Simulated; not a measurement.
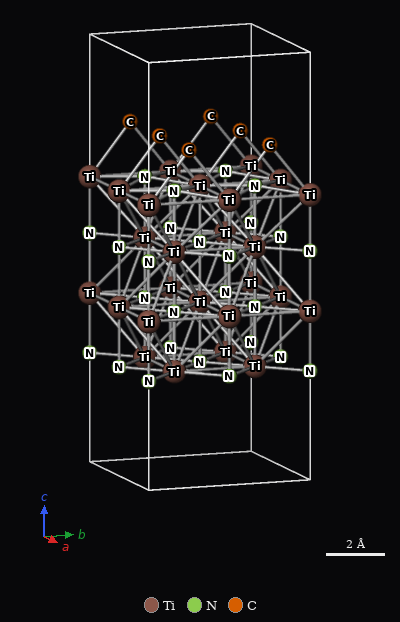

The structure as given in the input (ball-and-stick view of the 2 × 2 repeat of the cell, with the vacuum cut short, seen slightly off an axis). An atom can appear more than once, as a periodic image.

# Ti₄CN₄: geometry relaxation (part 1 of 2)

System: Ti₄CN₄ (slab, 9 atoms in the cell).
Method: DFT PBEsol, scalar-relativistic, plane waves, PAW, no spin polarisation.

The structure derives from an entry of the Crystallography Open Database. The input holds or restrains some coordinates. Forces given for the steps count only the free coordinates. It belongs to a series of runs on one base structure; here: C put at a hollow Ti-Ti site.

### Input
```yaml
crystal:
  lattice:
    - [2.9726300472, 0.0, 0.0]
    - [0.0, 2.9726300472, 0.0]
    - [0.0, 0.0, 25.305900593]
  atoms:
    - { symbol: Ti, position: [0.5, 0.5, 0.3358900415] }
    - { symbol: "N", position: [0.0, 0.0, 0.3358900415] }
    - { symbol: Ti, position: [0.0, 0.0, 0.4189523635] }
    - { symbol: "N", position: [0.5, 0.5, 0.4189523635] }
    - { symbol: Ti, position: [0.5, 0.5, 0.5020111329] }
    - { symbol: "N", position: [0.0, 0.0, 0.5024976263] }
    - { symbol: Ti, position: [0.0, 0.0, 0.5807977566] }
    - { symbol: "N", position: [0.5, 0.5, 0.5871717087] }
    - { symbol: C, position: [0.0, 0.5, 0.6535593875] }
basis:
  ecutwfc: 420
kpoints:
  mp_grid: { grid: [10, 10, 1] }
hamiltonian:
  xc: pbesol
scf:
  occupations: { method: gaussian, width: 0.1 }
output:
  forces: true
  eigenvalues: true
  write_density: true
  write_potential: true
  elf: true
  volumetric_format: npy
relax:
  adjacent_minimum: "off"
  f_tol: 0.03
  max_steps: 70
  constraints: [{ sites: [0, 1, 2, 3] }]
efield:
  axis: 3
  dipole_correction: true
  ramp_width: 0.04
```

Machine: 2 threads of Intel Xeon (Granite Rapids), 32 GiB of memory available, shared host.

Run as:
```bash
dft run input.yaml --threads 2 --pin off --max-ram 5120MiB --backend cpu --events-out ev --progress --plain --runs-dir out
```

### Output
```
Engine: dft, x86_64-unknown-linux-gnu
Pseudopotentials: kind: paw
Pseudopotential: Ti, paw, valence charge 12, recommended cutoff 420 eV (normal), Ti.paw
Pseudopotential: N, paw, valence charge 5, recommended cutoff 420 eV (normal), N.paw
Pseudopotential: C, paw, valence charge 4, recommended cutoff 420 eV (normal), C.paw
Functional definition: PBEsol
  exchange = pbesol_x
  correlation = pbesol_c
Crystal: 9 atoms, lattice volume = 223.616 Å³
Basis set: ecut = 420 eV, 4233 PW (Γ), exchange–correlation on 40×40×360 points (8 copies of the dense FFT grid, shifted against one another)
Bands: 45, of which v1, the nominal top of the filled ones, is band 36 counted from 1 (35 counted from 0)
Symmetry: 4 space group operations
Space group: Pmm2 (ITA 25), of the structure as read, at distance tolerance 6.1e-5 Å
k-points: 36 of 100
Non-local potential: Ti, projectors of the file, l = 0: 3, l = 1: 2, l = 2: 3, l = 3: 1
Non-local potential: N, projectors of the file, l = 0: 2, l = 1: 2, l = 2: 1
Non-local potential: C, projectors of the file, l = 0: 2, l = 1: 2, l = 2: 1
PAW form: soft (Blöchl's): semilocal exchange-correlation on the pseudo side does not see the compensation charge
PAW frozen core: Ti, regenerated for the run's functional, and the local potential with it (the file was generated under x = pbe(κ = 0.804, μ = 0.2195149727645171), c = pbe(β = 0.06672455060314922))
PAW frozen core: N, regenerated for the run's functional, and the local potential with it (the file was generated under x = pbe(κ = 0.804, μ = 0.2195149727645171), c = pbe(β = 0.06672455060314922))
PAW frozen core: C, regenerated for the run's functional, and the local potential with it (the file was generated under x = pbe(κ = 0.804, μ = 0.2195149727645171), c = pbe(β = 0.06672455060314922))
PAW one-centre angular grid: Ti, 590 points (default); XC on 64 Gauss nodes
PAW one-centre angular grid: N, 110 points (default); XC on 64 Gauss nodes
PAW one-centre angular grid: C, 110 points (default); XC on 64 Gauss nodes
Initial density: superposition of atomic densities (neutral atoms: chi_scale 0, normalization atom), corrected by the library's trained network
Initial wavefunctions: pseudopotential atomic-orbital guess
Functional: x = pbesol(κ = 0.804, μ = 0.12345679012345678), c = pbesol(β = 0.046)
SCF iter   1: F=—  HF=-11664.003236 eV  |F-HF|=—  |Δ(HF+E_count)|=         —  Δρ=1.34e-2  dr2=2.87e0  ethr=1.77e-3  p=-0.181 e·Å  D=-1.46e-1 V/Å  ΔV_dip=3.71 eV  dr2_dipole=1.29e0  V_vac-E_F(+/−)=6.58/2.87 eV  ⟨swp⟩=7.3  Hψ=7695  notcnv=0
efield: sawtooth ramp at fractional position 0.9747 (placed from the atoms, in the widest stretch of the axis that holds none; the zero of the levels goes with the place), width 0.0400; the density the first Hamiltonian is built on has a dipole p = -0.181 e·Å; the dipole correction subtracts the counter field D = -1.46e-1 V/Å, which shifts the + side's vacuum level by +3.71 eV against the − side's; the planar-averaged density in the ramp window peaks in size at 6.4e-6 e/Å³
preconditioner: auto → LDOS  [metal: Δε(μ)=0.013 eV  Ē_g=7.946 eV  σ=0.100 eV  W_gap=0.08  n_scr=46 (ndim 8)  ℏωp=15.7 eV  f_vac=0.564  D(μ)=6.46/eV (n_scr^D=46)  β→1.0]
SCF iter   2: F=—  HF=-11663.931602 eV  |F-HF|=—  |Δ(HF+E_count)|=   7.16e-2  Δρ=7.09e-3  dr2=2.93e-1  ethr=1.77e-3  p=-0.176 e·Å  D=-1.43e-1 V/Å  ΔV_dip=3.61 eV  dr2_dipole=9.49e-2  V_vac-E_F(+/−)=6.28/2.67 eV  ⟨swp⟩=2.1  Hψ=2579  notcnv=0  defer=102
SCF iter   3: F=—  HF=-11663.919833 eV  |F-HF|=—  |Δ(HF+E_count)|=   1.18e-2  Δρ=4.24e-3  dr2=5.86e-2  ethr=4.06e-4  p=-0.180 e·Å  D=-1.45e-1 V/Å  ΔV_dip=3.68 eV  dr2_dipole=7.13e-3  V_vac-E_F(+/−)=6.21/2.53 eV  ⟨swp⟩=2.0  Hψ=2379  notcnv=0  defer=102
SCF iter   4: F=—  HF=-11663.912636 eV  |F-HF|=—  |Δ(HF+E_count)|=   7.20e-3  Δρ=7.07e-4  dr2=2.61e-3  ethr=8.14e-5  p=-0.182 e·Å  D=-1.47e-1 V/Å  ΔV_dip=3.73 eV  dr2_dipole=7.17e-5  V_vac-E_F(+/−)=6.18/2.45 eV  ⟨swp⟩=3.0  Hψ=2480  notcnv=0  defer=102
SCF iter   5: F=—  HF=-11663.912631 eV  |F-HF|=—  |Δ(HF+E_count)|=   5.32e-6  Δρ=3.42e-4  dr2=6.09e-4  ethr=3.63e-6  p=-0.185 e·Å  D=-1.49e-1 V/Å  ΔV_dip=3.78 eV  dr2_dipole=1.38e-6  V_vac-E_F(+/−)=6.18/2.40 eV  ⟨swp⟩=2.6  Hψ=2484  notcnv=0  defer=100
SCF iter   6: F=—  HF=-11663.912611 eV  |F-HF|=—  |Δ(HF+E_count)|=   1.97e-5  Δρ=9.33e-5  dr2=5.48e-5  ethr=8.45e-7  p=-0.186 e·Å  D=-1.51e-1 V/Å  ΔV_dip=3.82 eV  dr2_dipole=4.34e-7  V_vac-E_F(+/−)=6.17/2.35 eV  ⟨swp⟩=2.2  Hψ=1963  notcnv=0  defer=100
SCF iter   7: F=-11663.912608 eV  HF=-11663.912608 eV  |F-HF|=6.21e-7  |Δ(HF+E_count)|=   2.83e-6  Δρ=2.20e-5  dr2=2.35e-6  ethr=3.12e-8  p=-0.187 e·Å  D=-1.51e-1 V/Å  ΔV_dip=3.83 eV  dr2_dipole=2.65e-7  V_vac-E_F(+/−)=6.17/2.34 eV  ⟨swp⟩=26.9  Hψ=19988  notcnv=0
SCF 1 converged in 7 iterations: F = -11663.912608 eV  dr2 = 2.35e-6
  greatest PAW one-centre occupation: 0.999 electrons in one spin orbital (limit 2), on the Ti atom at site 6 (counted from 0), in its partial waves of l = 0
relax step   1: F+E_penalty+E_count = -11663.91260765 eV  Δ(F+E_penalty+E_count) = +0.000e0 eV  max|allowed force component| = 2.750e0 eV/Å  Δτ_max = 0.0000 Å  (7 SCF iters, dr2 threshold 2.25e-5 eV, accepted)
Initial density: handed on by an earlier stage of this run
Initial wavefunctions: those handed on with the density
SCF iter   1: F=—  HF=-11664.556544 eV  |F-HF|=—  |Δ(HF+E_count)|=         —  Δρ=1.84e-2  dr2=4.81e0  ethr=3.10e-3  p=-0.187 e·Å  D=-1.51e-1 V/Å  ΔV_dip=3.83 eV  dr2_dipole=1.74e0  V_vac-E_F(+/−)=6.29/2.46 eV  ⟨swp⟩=3.4  Hψ=3230  notcnv=0  defer=97
efield: sawtooth ramp at fractional position 0.9747 (handed on by an earlier solve), width 0.0400; the density the first Hamiltonian is built on has a dipole p = -0.187 e·Å; the dipole correction subtracts the counter field D = -1.51e-1 V/Å, which shifts the + side's vacuum level by +3.83 eV against the − side's; the planar-averaged density in the ramp window peaks in size at 7.3e-6 e/Å³
preconditioner: auto → LDOS  [metal: Δε(μ)=0.024 eV  Ē_g=8.077 eV  σ=0.100 eV  W_gap=0.13  n_scr=46 (ndim 8)  ℏωp=15.7 eV  f_vac=0.570  D(μ)=4.94/eV (n_scr^D=16)  β→1.0]
SCF iter   2: F=—  HF=-11664.414348 eV  |F-HF|=—  |Δ(HF+E_count)|=   1.42e-1  Δρ=6.12e-3  dr2=6.63e-2  ethr=3.10e-3  p=-0.188 e·Å  D=-1.52e-1 V/Å  ΔV_dip=3.85 eV  dr2_dipole=1.93e-3  V_vac-E_F(+/−)=6.17/2.32 eV  ⟨swp⟩=2.0  Hψ=2145  notcnv=0  defer=87
SCF iter   3: F=—  HF=-11664.407426 eV  |F-HF|=—  |Δ(HF+E_count)|=   6.92e-3  Δρ=2.30e-3  dr2=3.22e-2  ethr=9.22e-5  p=-0.186 e·Å  D=-1.50e-1 V/Å  ΔV_dip=3.80 eV  dr2_dipole=4.52e-3  V_vac-E_F(+/−)=6.14/2.34 eV  ⟨swp⟩=3.0  Hψ=3130  notcnv=0  defer=93
SCF iter   4: F=—  HF=-11664.403830 eV  |F-HF|=—  |Δ(HF+E_count)|=   3.60e-3  Δρ=8.99e-4  dr2=7.09e-3  ethr=4.48e-5  p=-0.181 e·Å  D=-1.47e-1 V/Å  ΔV_dip=3.71 eV  dr2_dipole=1.65e-3  V_vac-E_F(+/−)=6.06/2.35 eV  ⟨swp⟩=2.0  Hψ=2405  notcnv=0  defer=92
SCF iter   5: F=—  HF=-11664.403486 eV  |F-HF|=—  |Δ(HF+E_count)|=   3.44e-4  Δρ=2.09e-4  dr2=2.61e-4  ethr=9.84e-6  p=-0.179 e·Å  D=-1.44e-1 V/Å  ΔV_dip=3.66 eV  dr2_dipole=1.05e-5  V_vac-E_F(+/−)=6.01/2.35 eV  ⟨swp⟩=1.9  Hψ=1611  notcnv=0  defer=92
SCF iter   6: F=-11664.403434 eV  HF=-11664.403455 eV  |F-HF|=2.07e-5  |Δ(HF+E_count)|=   3.16e-5  Δρ=7.36e-5  dr2=2.40e-5  ethr=1.39e-7  p=-0.177 e·Å  D=-1.43e-1 V/Å  ΔV_dip=3.62 eV  dr2_dipole=7.73e-6  V_vac-E_F(+/−)=5.98/2.36 eV  ⟨swp⟩=25.7  Hψ=20744  notcnv=0
SCF 2 converged in 6 iterations: F = -11664.403434 eV  dr2 = 2.40e-5
  Residual-converged pass: ⟨swp⟩=1.1  Hψ=1766  notcnv=0  max |occ|·‖R‖ = 7.1e-9 eV (tolerance 1.0e-8 eV)  dr2=2.40e-5  dr2_onsite=8.30e-7  max |Δocc| = 7.0e-11
  greatest PAW one-centre occupation: 0.999 electrons in one spin orbital (limit 2), on the Ti atom at site 2 (counted from 0), in its partial waves of l = 0
relax step   2: F+E_penalty+E_count = -11664.40343384 eV  Δ(F+E_penalty+E_count) = -4.908e-1 eV  max|allowed force component| = 2.907e0 eV/Å  Δτ_max = 0.1733 Å  (6 SCF iters, dr2 threshold 1.00e-4 eV, accepted)
SCF iter   1: F=—  HF=-11665.261521 eV  |F-HF|=—  |Δ(HF+E_count)|=         —  Δρ=2.41e-2  dr2=7.39e0  ethr=3.10e-3  p=-0.177 e·Å  D=-1.43e-1 V/Å  ΔV_dip=3.62 eV  dr2_dipole=2.31e0  V_vac-E_F(+/−)=6.16/2.54 eV  ⟨swp⟩=5.9  Hψ=4632  notcnv=0  defer=31
efield: sawtooth ramp at fractional position 0.9747 (handed on by an earlier solve), width 0.0400; the density the first Hamiltonian is built on has a dipole p = -0.177 e·Å; the dipole correction subtracts the counter field D = -1.43e-1 V/Å, which shifts the + side's vacuum level by +3.62 eV against the − side's; the planar-averaged density in the ramp window peaks in size at 6.6e-6 e/Å³
preconditioner: auto → LDOS  [metal: Δε(μ)=0.043 eV  Ē_g=8.192 eV  σ=0.100 eV  W_gap=0.24  n_scr=46 (ndim 8)  ℏωp=15.7 eV  f_vac=0.577  D(μ)=3.09/eV (n_scr^D=12)  β→1.0]
SCF iter   2: F=—  HF=-11664.950046 eV  |F-HF|=—  |Δ(HF+E_count)|=   3.11e-1  Δρ=8.15e-3  dr2=6.76e-1  ethr=3.10e-3  p=-0.195 e·Å  D=-1.58e-1 V/Å  ΔV_dip=4.00 eV  dr2_dipole=1.90e-1  V_vac-E_F(+/−)=6.35/2.35 eV  ⟨swp⟩=2.2  Hψ=2680  notcnv=0  defer=89
SCF iter   3: F=—  HF=-11664.922700 eV  |F-HF|=—  |Δ(HF+E_count)|=   2.73e-2  Δρ=1.74e-3  dr2=1.34e-2  ethr=9.39e-4  p=-0.182 e·Å  D=-1.47e-1 V/Å  ΔV_dip=3.72 eV  dr2_dipole=1.05e-3  V_vac-E_F(+/−)=6.14/2.42 eV  ⟨swp⟩=2.2  Hψ=2293  notcnv=0  defer=92
SCF iter   4: F=—  HF=-11664.920505 eV  |F-HF|=—  |Δ(HF+E_count)|=   2.20e-3  Δρ=4.92e-4  dr2=1.22e-3  ethr=1.87e-5  p=-0.179 e·Å  D=-1.45e-1 V/Å  ΔV_dip=3.67 eV  dr2_dipole=7.66e-6  V_vac-E_F(+/−)=6.10/2.42 eV  ⟨swp⟩=2.8  Hψ=2730  notcnv=0  defer=88
SCF iter   5: F=—  HF=-11664.920453 eV  |F-HF|=—  |Δ(HF+E_count)|=   5.14e-5  Δρ=1.44e-4  dr2=1.51e-4  ethr=1.70e-6  p=-0.177 e·Å  D=-1.43e-1 V/Å  ΔV_dip=3.63 eV  dr2_dipole=3.23e-6  V_vac-E_F(+/−)=6.05/2.43 eV  ⟨swp⟩=2.2  Hψ=2370  notcnv=0  defer=88
SCF iter   6: F=-11664.920436 eV  HF=-11664.920452 eV  |F-HF|=1.60e-5  |Δ(HF+E_count)|=   1.07e-6  Δρ=5.60e-5  dr2=1.74e-5  ethr=1.39e-7  p=-0.176 e·Å  D=-1.42e-1 V/Å  ΔV_dip=3.60 eV  dr2_dipole=4.98e-6  V_vac-E_F(+/−)=6.03/2.43 eV  ⟨swp⟩=22.8  Hψ=19170  notcnv=0
SCF 3 converged in 6 iterations: F = -11664.920436 eV  dr2 = 1.74e-5
  Residual-converged pass: ⟨swp⟩=1.0  Hψ=1764  notcnv=0  max |occ|·‖R‖ = 7.1e-9 eV (tolerance 1.0e-8 eV)  dr2=1.74e-5  dr2_onsite=4.96e-7  max |Δocc| = 6.9e-11
  greatest PAW one-centre occupation: 0.999 electrons in one spin orbital (limit 2), on the Ti atom at site 4 (counted from 0), in its partial waves of l = 0
relax step   3: F+E_penalty+E_count = -11664.92043605 eV  Δ(F+E_penalty+E_count) = -5.170e-1 eV  max|allowed force component| = 5.782e-1 eV/Å  Δτ_max = 0.1939 Å  (6 SCF iters, dr2 threshold 1.00e-4 eV, accepted)
iter 1 solved again at ethr=5.44e-5 eV; its pass at ethr=3.10e-3 eV (dr2=3.91e-2 eV) is discarded
SCF iter   1: F=—  HF=-11664.946334 eV  |F-HF|=—  |Δ(HF+E_count)|=         —  Δρ=2.53e-3  dr2=3.55e-2  ethr=5.44e-5  p=-0.176 e·Å  D=-1.42e-1 V/Å  ΔV_dip=3.60 eV  dr2_dipole=6.69e-3  V_vac-E_F(+/−)=6.03/2.43 eV  ⟨swp⟩=2.0  Hψ=4714  notcnv=0  defer=85
efield: sawtooth ramp at fractional position 0.9747 (handed on by an earlier solve), width 0.0400; the density the first Hamiltonian is built on has a dipole p = -0.176 e·Å; the dipole correction subtracts the counter field D = -1.42e-1 V/Å, which shifts the + side's vacuum level by +3.60 eV against the − side's; the planar-averaged density in the ramp window peaks in size at 7.7e-6 e/Å³
preconditioner: auto → LDOS  [metal: Δε(μ)=0.038 eV  Ē_g=8.178 eV  σ=0.100 eV  W_gap=0.21  n_scr=46 (ndim 8)  ℏωp=15.7 eV  f_vac=0.579  D(μ)=4.33/eV (n_scr^D=14)  β→1.0]
SCF iter   2: F=—  HF=-11664.944243 eV  |F-HF|=—  |Δ(HF+E_count)|=   2.09e-3  Δρ=1.08e-3  dr2=4.26e-3  ethr=4.93e-5  p=-0.176 e·Å  D=-1.42e-1 V/Å  ΔV_dip=3.60 eV  dr2_dipole=2.66e-4  V_vac-E_F(+/−)=6.03/2.44 eV  ⟨swp⟩=2.0  Hψ=2330  notcnv=0  defer=85
SCF iter   3: F=—  HF=-11664.943681 eV  |F-HF|=—  |Δ(HF+E_count)|=   5.62e-4  Δρ=5.52e-4  dr2=1.17e-3  ethr=5.91e-6  p=-0.175 e·Å  D=-1.42e-1 V/Å  ΔV_dip=3.59 eV  dr2_dipole=5.85e-5  V_vac-E_F(+/−)=6.03/2.43 eV  ⟨swp⟩=3.0  Hψ=3094  notcnv=0  defer=85
SCF iter   4: F=—  HF=-11664.943449 eV  |F-HF|=—  |Δ(HF+E_count)|=   2.32e-4  Δρ=2.40e-4  dr2=2.84e-4  ethr=1.63e-6  p=-0.175 e·Å  D=-1.42e-1 V/Å  ΔV_dip=3.59 eV  dr2_dipole=4.34e-5  V_vac-E_F(+/−)=6.03/2.43 eV  ⟨swp⟩=2.0  Hψ=2281  notcnv=0  defer=85
SCF iter   5: F=-11664.943394 eV  HF=-11664.943416 eV  |F-HF|=2.25e-5  |Δ(HF+E_count)|=   3.26e-5  Δρ=5.30e-5  dr2=2.03e-5  ethr=2.90e-8  p=-0.176 e·Å  D=-1.42e-1 V/Å  ΔV_dip=3.59 eV  dr2_dipole=5.57e-6  V_vac-E_F(+/−)=6.03/2.43 eV  ⟨swp⟩=21.4  Hψ=18444  notcnv=0
SCF 4 converged in 5 iterations: F = -11664.943394 eV  dr2 = 2.03e-5
  Residual-converged pass: ⟨swp⟩=1.0  Hψ=1765  notcnv=0  max |occ|·‖R‖ = 7.1e-9 eV (tolerance 1.0e-8 eV)  dr2=2.03e-5  dr2_onsite=2.41e-7  max |Δocc| = 1.4e-10
relax step   4: F+E_penalty+E_count = -11664.94339356 eV  Δ(F+E_penalty+E_count) = -2.296e-2 eV  max|allowed force component| = 3.655e-1 eV/Å  Δτ_max = 0.0313 Å  (5 SCF iters, dr2 threshold 2.09e-5 eV, accepted)
SCF iter   1: F=—  HF=-11664.958621 eV  |F-HF|=—  |Δ(HF+E_count)|=         —  Δρ=2.66e-3  dr2=1.32e-2  ethr=6.53e-4  p=-0.176 e·Å  D=-1.42e-1 V/Å  ΔV_dip=3.59 eV  dr2_dipole=6.69e-4  V_vac-E_F(+/−)=6.03/2.43 eV  ⟨swp⟩=3.3  Hψ=3301  notcnv=0  defer=82
efield: sawtooth ramp at fractional position 0.9747 (handed on by an earlier solve), width 0.0400; the density the first Hamiltonian is built on has a dipole p = -0.176 e·Å; the dipole correction subtracts the counter field D = -1.42e-1 V/Å, which shifts the + side's vacuum level by +3.59 eV against the − side's; the planar-averaged density in the ramp window peaks in size at 8.1e-6 e/Å³
preconditioner: auto → LDOS  [metal: Δε(μ)=0.024 eV  Ē_g=8.215 eV  σ=0.100 eV  W_gap=0.13  n_scr=46 (ndim 8)  ℏωp=15.7 eV  f_vac=0.580  D(μ)=4.35/eV (n_scr^D=14)  β→1.0]
SCF iter   2: F=—  HF=-11664.956120 eV  |F-HF|=—  |Δ(HF+E_count)|=   2.50e-3  Δρ=1.24e-3  dr2=4.57e-3  ethr=1.83e-5  p=-0.177 e·Å  D=-1.43e-1 V/Å  ΔV_dip=3.63 eV  dr2_dipole=1.28e-4  V_vac-E_F(+/−)=6.06/2.43 eV  ⟨swp⟩=3.0  Hψ=3195  notcnv=0  defer=80
SCF iter   3: F=—  HF=-11664.955502 eV  |F-HF|=—  |Δ(HF+E_count)|=   6.18e-4  Δρ=2.96e-4  dr2=5.52e-4  ethr=6.35e-6  p=-0.177 e·Å  D=-1.43e-1 V/Å  ΔV_dip=3.63 eV  dr2_dipole=1.74e-4  V_vac-E_F(+/−)=6.05/2.43 eV  ⟨swp⟩=2.0  Hψ=2353  notcnv=0  defer=80
SCF iter   4: F=—  HF=-11664.955458 eV  |F-HF|=—  |Δ(HF+E_count)|=   4.38e-5  Δρ=7.69e-5  dr2=3.85e-5  ethr=7.66e-7  p=-0.177 e·Å  D=-1.44e-1 V/Å  ΔV_dip=3.63 eV  dr2_dipole=6.56e-6  V_vac-E_F(+/−)=6.06/2.42 eV  ⟨swp⟩=2.4  Hψ=2462  notcnv=0  defer=80
SCF iter   5: F=-11664.955455 eV  HF=-11664.955457 eV  |F-HF|=1.53e-6  |Δ(HF+E_count)|=   1.47e-6  Δρ=2.60e-5  dr2=2.44e-6  ethr=1.16e-8  p=-0.178 e·Å  D=-1.44e-1 V/Å  ΔV_dip=3.64 eV  dr2_dipole=3.38e-7  V_vac-E_F(+/−)=6.06/2.42 eV  ⟨swp⟩=23.0  Hψ=19198  notcnv=0
SCF 5 converged in 5 iterations: F = -11664.955455 eV  dr2 = 2.44e-6
relax step   5: F+E_penalty+E_count = -11664.95545549 eV  Δ(F+E_penalty+E_count) = -1.206e-2 eV  max|allowed force component| = 6.733e-2 eV/Å  Δτ_max = 0.0413 Å  (5 SCF iters, dr2 threshold 8.35e-6 eV, accepted)
SCF iter   1: F=—  HF=-11664.955633 eV  |F-HF|=—  |Δ(HF+E_count)|=         —  Δρ=3.66e-4  dr2=4.44e-4  ethr=2.76e-6  p=-0.178 e·Å  D=-1.44e-1 V/Å  ΔV_dip=3.64 eV  dr2_dipole=8.18e-6  V_vac-E_F(+/−)=6.06/2.42 eV  ⟨swp⟩=2.0  Hψ=2927  notcnv=0
efield: sawtooth ramp at fractional position 0.9747 (handed on by an earlier solve), width 0.0400; the density the first Hamiltonian is built on has a dipole p = -0.178 e·Å; the dipole correction subtracts the counter field D = -1.44e-1 V/Å, which shifts the + side's vacuum level by +3.64 eV against the − side's; the planar-averaged density in the ramp window peaks in size at 7.8e-6 e/Å³
preconditioner: auto → LDOS  [metal: Δε(μ)=0.027 eV  Ē_g=8.223 eV  σ=0.100 eV  W_gap=0.15  n_scr=46 (ndim 8)  ℏωp=15.7 eV  f_vac=0.580  D(μ)=4.31/eV (n_scr^D=14)  β→1.0]
SCF iter   2: F=—  HF=-11664.955559 eV  |F-HF|=—  |Δ(HF+E_count)|=   7.42e-5  Δρ=2.21e-4  dr2=1.47e-4  ethr=6.17e-7  p=-0.177 e·Å  D=-1.44e-1 V/Å  ΔV_dip=3.63 eV  dr2_dipole=6.89e-8  V_vac-E_F(+/−)=6.05/2.42 eV  ⟨swp⟩=3.0  Hψ=3043  notcnv=0
SCF iter   3: F=—  HF=-11664.955527 eV  |F-HF|=—  |Δ(HF+E_count)|=   3.23e-5  Δρ=5.10e-5  dr2=1.40e-5  ethr=2.05e-7  p=-0.177 e·Å  D=-1.44e-1 V/Å  ΔV_dip=3.63 eV  dr2_dipole=2.89e-6  V_vac-E_F(+/−)=6.06/2.42 eV  ⟨swp⟩=2.3  Hψ=2538  notcnv=0
SCF iter   4: F=—  HF=-11664.955622 eV  |F-HF|=—  |Δ(HF+E_count)|=   9.55e-5  Δρ=1.43e-5  dr2=2.06e-6  ethr=1.94e-8  p=-0.177 e·Å  D=-1.44e-1 V/Å  ΔV_dip=3.63 eV  dr2_dipole=7.81e-7  V_vac-E_F(+/−)=6.06/2.42 eV  ⟨swp⟩=3.0  Hψ=3044  notcnv=0
SCF iter   5: F=—  HF=-11664.955623 eV  |F-HF|=—  |Δ(HF+E_count)|=   5.14e-7  Δρ=5.38e-6  dr2=2.42e-7  ethr=2.87e-9  p=-0.177 e·Å  D=-1.44e-1 V/Å  ΔV_dip=3.63 eV  dr2_dipole=6.72e-8  V_vac-E_F(+/−)=6.06/2.42 eV  ⟨swp⟩=1.6  Hψ=1767  notcnv=0
SCF iter   6: F=-11664.955623 eV  HF=-11664.955623 eV  |F-HF|=1.33e-8  |Δ(HF+E_count)|=   9.15e-8  Δρ=1.21e-6  dr2=7.59e-9  ethr=1.39e-10  p=-0.177 e·Å  D=-1.44e-1 V/Å  ΔV_dip=3.63 eV  dr2_dipole=8.03e-10  V_vac-E_F(+/−)=6.06/2.42 eV  ⟨swp⟩=16.8  Hψ=13696  notcnv=0
SCF 6 converged in 6 iterations: F = -11664.955623 eV  dr2 = 7.59e-9
relax step   6: F+E_penalty+E_count = -11664.95562279 eV  Δ(F+E_penalty+E_count) = -1.673e-4 eV  max|allowed force component| = 1.505e-2 eV/Å  Δτ_max = 0.0037 Å  (6 SCF iters, accepted)
```

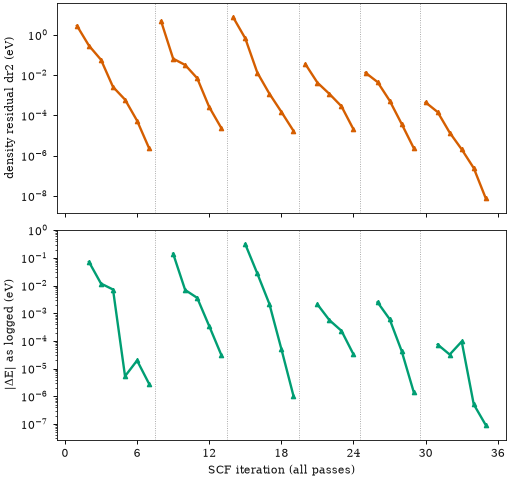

Convergence of the self-consistent field: density residual dr2 and size of the energy change against the SCF iteration. The dotted lines part the SCF passes of the relaxation: geometry steps, rejected trials and re-solves on a re-selected basis. The 6 passes take 5 to 7 iterations each, 35 in all.

The PBEsol relaxation behind this (9 atoms in its input) took 62 s on 2 threads of Intel Xeon 6975P-C (Granite Rapids). The machine was shared, so the time is rough. The program was a development build.
